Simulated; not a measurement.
# GeCl3F: a few dozen steps of dynamics

Aim: follow GeCl3F for 50 steps with a Nosé-Hoover thermostat (700 K) and see how far bonds stretch and how energy moves between motion and potential.

The runs use an electronic-structure code, Gaussian basis; PBE/def2-SVP.

## 1. The geometry

An earlier PBE0-D4 in a triple-zeta def2 set relaxation fixed the geometry.

SMILES `[F][Ge]([Cl])([Cl])[Cl]`, 5 atoms, charge 0, spin multiplicity 1.

Atoms are counted from 1 here; the program's logs count them from 0.

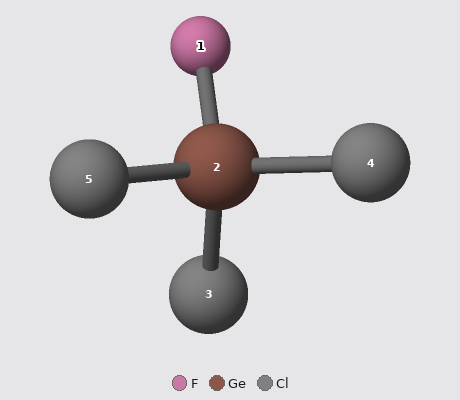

The geometry (fluorine pink, germanium brown, chlorine grey); atoms are numbered from 1 in the order of the file.

Geometry (Å):

```csv
atom,x (Å),y (Å),z (Å)
F1,-0.9637,0.2006,1.4324
Ge2,-0.0129,-0.0097,0.0255
Cl3,1.4738,-1.4353,0.4663
Cl4,-1.2858,-0.6854,-1.5107
Cl5,0.8385,1.8561,-0.4549
```

## 2. The run

Input file in.yaml:

```yaml
crystal:
  periodic: [false, false, false]
  atoms:
    - {symbol: F, position_ang: [-0.963720, 0.200570, 1.432432]}
    - {symbol: Ge, position_ang: [-0.012863, -0.009682, 0.025505]}
    - {symbol: Cl, position_ang: [1.473796, -1.435317, 0.466306]}
    - {symbol: Cl, position_ang: [-1.285764, -0.685415, -1.510719]}
    - {symbol: Cl, position_ang: [0.838452, 1.856146, -0.454925]}
basis:
  gaussian: {orbitals: def2-SVP}
hamiltonian: {xc: {name: PBE}}
md: {timestep: 1 fs, n_steps: 50, ensemble: nvt_nose_hoover, temperature: 700, initial_velocities: maxwell_boltzmann, seed: 131}
```

On the command line:

```console
$ dft run in.yaml --threads 4 --pin off --events-out ev --progress --plain --max-ram 10444MiB
```

Output:

```text
Functional definition: PBE
  name "PBE"
  cite "Perdew, Burke & Ernzerhof, Phys. Rev. Lett. 77, 3865 (1996) doi:10.1103/PhysRevLett.77.3865"
  parent pbe
  parameter kappa = 0.804
  parameter beta = 0.06672455060314922
  exchange = pbe_x(kappa = kappa, mu = beta*pi^2/3)
  correlation = pbe_c(beta = beta)
1084 factors; their error is unknown
mean field evaluation 1: about -96757.4898 eV, gradient 4.1e1 eV
mean field evaluation 2: about -96743.9162 eV, gradient 1.0e2 eV
mean field evaluation 4: about -96760.0013 eV, gradient 4.8e0 eV
mean field evaluation 8: about -96759.9652 eV, gradient 7.7e-2 eV
mean field -96759.96521675 eV, -3555.8631354553 hartree, gradient 3.7e-5 eV, S^2 0.000000; 0 other end points of the search recorded, 0 dependent functions left out
the calculation of the forces begins
reference -96759.96524376 eV, -3555.8631364480 hartree; 46, 46 occupied and 54, 54 virtual orbitals, 1084 factors
md step     0: t =     0.00 fs  T =   700.0 K  F+E_penalty+E_count = -96759.96521675 eV  E_kin = 0.271446 eV  conserved = -96759.69377075 eV  (24 SCF iters)
these checks for a lower state are left out or cut short: starts, cluster_reference, orbital_swaps, neighbouring_geometries, increment
1084 factors; their error is unknown
mean field evaluation 16: about -96760.0459 eV, gradient 6.4e-1 eV
mean field -96759.96916683 eV, -3555.8632806183 hartree, gradient 2.2e-5 eV, S^2 0.000000; 0 other end points of the search recorded, 0 dependent functions left out
the calculation of the forces begins
reference -96759.96919384 eV, -3555.8632816108 hartree; 46, 46 occupied and 54, 54 virtual orbitals, 1084 factors
md step     1: t =     1.00 fs  T =   710.2 K  F+E_penalty+E_count = -96759.96916683 eV  E_kin = 0.275383 eV  conserved = -96759.69378394 eV  (25 SCF iters)
these checks for a lower state are left out or cut short: starts, cluster_reference, orbital_swaps, neighbouring_geometries, increment
1084 factors; their error is unknown
mean field -96759.97198452 eV, -3555.8633841666 hartree, gradient 2.2e-5 eV, S^2 0.000000; 0 other end points of the search recorded, 0 dependent functions left out
the calculation of the forces begins
reference -96759.97201152 eV, -3555.8633851588 hartree; 46, 46 occupied and 54, 54 virtual orbitals, 1084 factors
md step     2: t =     2.00 fs  T =   717.4 K  F+E_penalty+E_count = -96759.97198452 eV  E_kin = 0.278190 eV  conserved = -96759.69379395 eV  (25 SCF iters)
[... from here on, the SCF cycles and remarks between the steps are left out ...]
md step     3: t =     3.00 fs  T =   721.3 K  F+E_penalty+E_count = -96759.97350247 eV  E_kin = 0.279699 eV  conserved = -96759.69380007 eV  (25 SCF iters)
md step     4: t =     4.00 fs  T =   721.6 K  F+E_penalty+E_count = -96759.97361443 eV  E_kin = 0.279805 eV  conserved = -96759.69380212 eV  (25 SCF iters)
md step     5: t =     5.00 fs  T =   718.1 K  F+E_penalty+E_count = -96759.97228076 eV  E_kin = 0.278468 eV  conserved = -96759.69379967 eV  (25 SCF iters)
md step     6: t =     6.00 fs  T =   711.0 K  F+E_penalty+E_count = -96759.96953024 eV  E_kin = 0.275717 eV  conserved = -96759.69379327 eV  (25 SCF iters)
md step     7: t =     7.00 fs  T =   700.5 K  F+E_penalty+E_count = -96759.96545465 eV  E_kin = 0.271644 eV  conserved = -96759.69378346 eV  (25 SCF iters)
md step     8: t =     8.00 fs  T =   687.0 K  F+E_penalty+E_count = -96759.96020040 eV  E_kin = 0.266394 eV  conserved = -96759.69377106 eV  (26 SCF iters)
md step     9: t =     9.00 fs  T =   670.9 K  F+E_penalty+E_count = -96759.95395656 eV  E_kin = 0.260158 eV  conserved = -96759.69375686 eV  (26 SCF iters)
md step    10: t =    10.00 fs  T =   652.8 K  F+E_penalty+E_count = -96759.94694097 eV  E_kin = 0.253154 eV  conserved = -96759.69374115 eV  (26 SCF iters)
md step    11: t =    11.00 fs  T =   633.4 K  F+E_penalty+E_count = -96759.93938855 eV  E_kin = 0.245616 eV  conserved = -96759.69372618 eV  (25 SCF iters)
md step    12: t =    12.00 fs  T =   613.2 K  F+E_penalty+E_count = -96759.93153355 eV  E_kin = 0.237780 eV  conserved = -96759.69371184 eV  (26 SCF iters)
md step    13: t =    13.00 fs  T =   592.8 K  F+E_penalty+E_count = -96759.92360053 eV  E_kin = 0.229869 eV  conserved = -96759.69369893 eV  (26 SCF iters)
md step    14: t =    14.00 fs  T =   572.7 K  F+E_penalty+E_count = -96759.91579272 eV  E_kin = 0.222089 eV  conserved = -96759.69368794 eV  (26 SCF iters)
md step    15: t =    15.00 fs  T =   553.4 K  F+E_penalty+E_count = -96759.90828411 eV  E_kin = 0.214612 eV  conserved = -96759.69367937 eV  (26 SCF iters)
md step    16: t =    16.00 fs  T =   535.3 K  F+E_penalty+E_count = -96759.90121282 eV  E_kin = 0.207579 eV  conserved = -96759.69367305 eV  (26 SCF iters)
md step    17: t =    17.00 fs  T =   518.6 K  F+E_penalty+E_count = -96759.89467855 eV  E_kin = 0.201089 eV  conserved = -96759.69366929 eV  (26 SCF iters)
md step    18: t =    18.00 fs  T =   503.4 K  F+E_penalty+E_count = -96759.88874018 eV  E_kin = 0.195201 eV  conserved = -96759.69366803 eV  (26 SCF iters)
md step    19: t =    19.00 fs  T =   489.8 K  F+E_penalty+E_count = -96759.88341627 eV  E_kin = 0.189935 eV  conserved = -96759.69366916 eV  (25 SCF iters)
md step    20: t =    20.00 fs  T =   477.8 K  F+E_penalty+E_count = -96759.87868701 eV  E_kin = 0.185272 eV  conserved = -96759.69367238 eV  (25 SCF iters)
md step    21: t =    21.00 fs  T =   467.2 K  F+E_penalty+E_count = -96759.87449779 eV  E_kin = 0.181156 eV  conserved = -96759.69367751 eV  (25 SCF iters)
md step    22: t =    22.00 fs  T =   457.7 K  F+E_penalty+E_count = -96759.87076350 eV  E_kin = 0.177505 eV  conserved = -96759.69368417 eV  (25 SCF iters)
md step    23: t =    23.00 fs  T =   449.2 K  F+E_penalty+E_count = -96759.86737434 eV  E_kin = 0.174208 eV  conserved = -96759.69369193 eV  (25 SCF iters)
md step    24: t =    24.00 fs  T =   441.3 K  F+E_penalty+E_count = -96759.86420227 eV  E_kin = 0.171139 eV  conserved = -96759.69370026 eV  (25 SCF iters)
md step    25: t =    25.00 fs  T =   433.6 K  F+E_penalty+E_count = -96759.86110886 eV  E_kin = 0.168158 eV  conserved = -96759.69370910 eV  (25 SCF iters)
md step    26: t =    26.00 fs  T =   425.8 K  F+E_penalty+E_count = -96759.85795178 eV  E_kin = 0.165125 eV  conserved = -96759.69371738 eV  (25 SCF iters)
md step    27: t =    27.00 fs  T =   417.5 K  F+E_penalty+E_count = -96759.85459516 eV  E_kin = 0.161905 eV  conserved = -96759.69372504 eV  (25 SCF iters)
md step    28: t =    28.00 fs  T =   408.4 K  F+E_penalty+E_count = -96759.85091618 eV  E_kin = 0.158373 eV  conserved = -96759.69373107 eV  (26 SCF iters)
md step    29: t =    29.00 fs  T =   398.2 K  F+E_penalty+E_count = -96759.84681596 eV  E_kin = 0.154432 eV  conserved = -96759.69373588 eV  (26 SCF iters)
md step    30: t =    30.00 fs  T =   386.8 K  F+E_penalty+E_count = -96759.84222386 eV  E_kin = 0.150011 eV  conserved = -96759.69373777 eV  (26 SCF iters)
md step    31: t =    31.00 fs  T =   374.1 K  F+E_penalty+E_count = -96759.83710819 eV  E_kin = 0.145077 eV  conserved = -96759.69373700 eV  (25 SCF iters)
md step    32: t =    32.00 fs  T =   360.1 K  F+E_penalty+E_count = -96759.83147902 eV  E_kin = 0.139640 eV  conserved = -96759.69373345 eV  (26 SCF iters)
md step    33: t =    33.00 fs  T =   344.9 K  F+E_penalty+E_count = -96759.82539097 eV  E_kin = 0.133753 eV  conserved = -96759.69372711 eV  (26 SCF iters)
md step    34: t =    34.00 fs  T =   328.8 K  F+E_penalty+E_count = -96759.81894292 eV  E_kin = 0.127514 eV  conserved = -96759.69371828 eV  (26 SCF iters)
md step    35: t =    35.00 fs  T =   312.2 K  F+E_penalty+E_count = -96759.81227367 eV  E_kin = 0.121061 eV  conserved = -96759.69370740 eV  (25 SCF iters)
md step    36: t =    36.00 fs  T =   295.4 K  F+E_penalty+E_count = -96759.80555433 eV  E_kin = 0.114561 eV  conserved = -96759.69369521 eV  (26 SCF iters)
md step    37: t =    37.00 fs  T =   279.0 K  F+E_penalty+E_count = -96759.79897688 eV  E_kin = 0.108206 eV  conserved = -96759.69368263 eV  (25 SCF iters)
md step    38: t =    38.00 fs  T =   263.5 K  F+E_penalty+E_count = -96759.79273999 eV  E_kin = 0.102193 eV  conserved = -96759.69367064 eV  (26 SCF iters)
md step    39: t =    39.00 fs  T =   249.4 K  F+E_penalty+E_count = -96759.78703324 eV  E_kin = 0.096710 eV  conserved = -96759.69366027 eV  (27 SCF iters)
md step    40: t =    40.00 fs  T =   237.0 K  F+E_penalty+E_count = -96759.78202096 eV  E_kin = 0.091921 eV  conserved = -96759.69365242 eV  (26 SCF iters)
md step    41: t =    41.00 fs  T =   226.8 K  F+E_penalty+E_count = -96759.77782784 eV  E_kin = 0.087950 eV  conserved = -96759.69364780 eV  (26 SCF iters)
md step    42: t =    42.00 fs  T =   218.9 K  F+E_penalty+E_count = -96759.77452779 eV  E_kin = 0.084873 eV  conserved = -96759.69364694 eV  (26 SCF iters)
md step    43: t =    43.00 fs  T =   213.3 K  F+E_penalty+E_count = -96759.77213703 eV  E_kin = 0.082707 eV  conserved = -96759.69364977 eV  (26 SCF iters)
md step    44: t =    44.00 fs  T =   209.9 K  F+E_penalty+E_count = -96759.77061368 eV  E_kin = 0.081413 eV  conserved = -96759.69365599 eV  (27 SCF iters)
md step    45: t =    45.00 fs  T =   208.6 K  F+E_penalty+E_count = -96759.76986255 eV  E_kin = 0.080899 eV  conserved = -96759.69366493 eV  (26 SCF iters)
md step    46: t =    46.00 fs  T =   209.0 K  F+E_penalty+E_count = -96759.76974551 eV  E_kin = 0.081028 eV  conserved = -96759.69367561 eV  (26 SCF iters)
md step    47: t =    47.00 fs  T =   210.5 K  F+E_penalty+E_count = -96759.77009608 eV  E_kin = 0.081639 eV  conserved = -96759.69368695 eV  (25 SCF iters)
md step    48: t =    48.00 fs  T =   212.9 K  F+E_penalty+E_count = -96759.77073641 eV  E_kin = 0.082555 eV  conserved = -96759.69369783 eV  (26 SCF iters)
md step    49: t =    49.00 fs  T =   215.6 K  F+E_penalty+E_count = -96759.77149467 eV  E_kin = 0.083607 eV  conserved = -96759.69370696 eV  (26 SCF iters)
these checks for a lower state are left out or cut short: starts, cluster_reference, orbital_swaps, neighbouring_geometries, increment
1084 factors; their error is unknown
mean field -96759.77222236 eV, -3555.8560430425 hartree, gradient 2.9e-5 eV, S^2 0.000000; 0 other end points of the search recorded, 0 dependent functions left out
the calculation of the forces begins
reference -96759.77224986 eV, -3555.8560440532 hartree; 46, 46 occupied and 54, 54 virtual orbitals, 1084 factors
1084 factors; their error is unknown
mean field -96759.77222236 eV, -3555.8560430425 hartree, gradient 2.9e-5 eV, S^2 0.000000; 1 other end points of the search recorded, 0 dependent functions left out
the calculation of the forces begins
reference -96759.77224986 eV, -3555.8560440532 hartree; 46, 46 occupied and 54, 54 virtual orbitals, 1084 factors
md step    50: t =    50.00 fs  T =   218.3 K  F+E_penalty+E_count = -96759.77222236 eV  E_kin = 0.084648 eV  conserved = -96759.69371394 eV  (27 SCF iters)
Total energy: -96759.77224986 eV, -3555.8560440532 hartree
Atom 0 at    -0.857327     0.085786     1.535246 Å, force    -0.558144     0.124138     0.059541 eV/Å
Atom 1 at    -0.055292    -0.050808     0.011523 Å, force     0.796893    -0.818135    -0.177984 eV/Å
Atom 2 at     1.619342    -1.372371     0.644673 Å, force    -0.867199     0.332879    -0.647343 eV/Å
Atom 3 at    -1.405828    -0.539890    -1.653133 Å, force     0.525652    -0.097870     0.838218 eV/Å
Atom 4 at     0.842880     1.793449    -0.517333 Å, force     0.102797     0.458988    -0.072432 eV/Å
Dipole moment:    -0.024197     0.006951    -0.191542 e Å
```

Run time: 46 s. Hardware: 4 threads of Arm Neoverse V1, shared host; peak memory 0.41 GiB.

## 3. The trajectory

Every 4 steps, with energies from the start:

```csv
time (fs),T (K),potential (meV),conserved (meV),Ge2–Cl3 (Å)
0.0,700,0.0,0.00,2.106
4.0,722,-8.4,-0.03,2.093
8.0,687,5.0,0.00,2.086
12.0,613,33.7,0.06,2.085
16.0,535,64.0,0.10,2.092
20.0,478,86.5,0.10,2.106
24.0,441,101.0,0.07,2.124
28.0,408,114.3,0.04,2.146
32.0,360,133.7,0.04,2.168
36.0,295,159.7,0.08,2.189
40.0,237,183.2,0.12,2.206
44.0,210,194.6,0.12,2.218
48.0,213,194.5,0.07,2.225
```

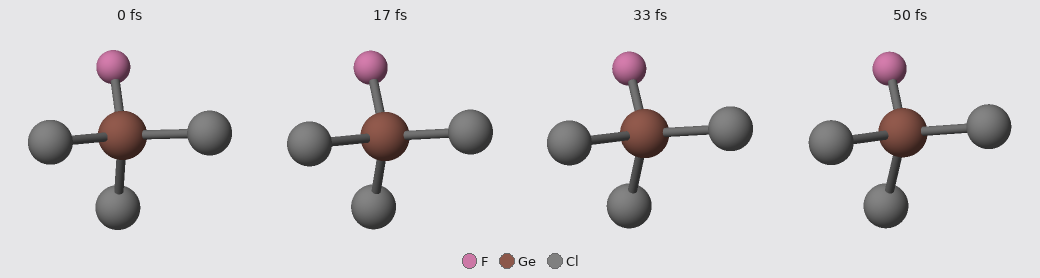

Four frames; sticks are those of the first frame.

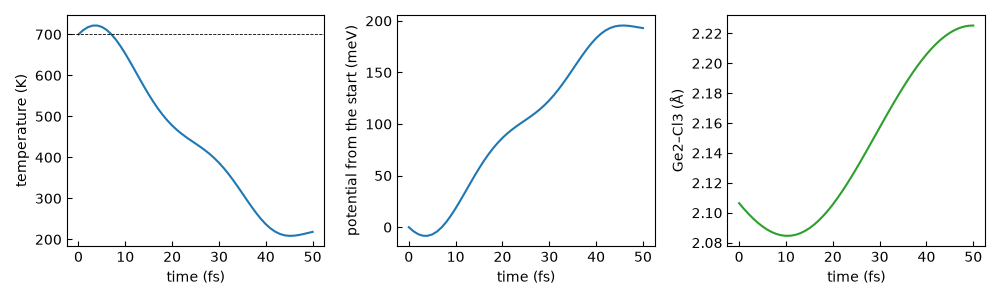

Temperature (the set value dashed), potential energy and the bond that swings most.

Positions (Å) and forces (eV/Å) at 50.0 fs:

```xyz
5

F    -0.857    0.086    1.535   -0.558    0.124    0.060
Ge   -0.055   -0.051    0.012    0.797   -0.818   -0.178
Cl    1.619   -1.372    0.645   -0.867    0.333   -0.647
Cl   -1.406   -0.540   -1.653    0.526   -0.098    0.838
Cl    0.843    1.793   -0.517    0.103    0.459   -0.072
```

## 4. Summary of results

| quantity | value |
| --- | --- |
| length | 50 steps of 1.0 fs |
| temperature, first and last frame | 700, 218 K |
| temperature, second half | mean 295 K, from 209 to 434 K |
| swing of the potential | 204 meV |
| largest change of the conserved energy | 0.12 meV |
| range of Ge2–Cl3 | 2.085 to 2.225 Å |

The temperature starts at 700 K and ranges from 209 to 722 K; in so small a system it swings widely. The conserved energy moves by 0.12 meV, 0.1 % of the potential's swing, so the step is short enough for this stretch. Ge2–Cl3 swings most, by 0.14 Å; no bond breaks. A run of 50 fs gives no averages.
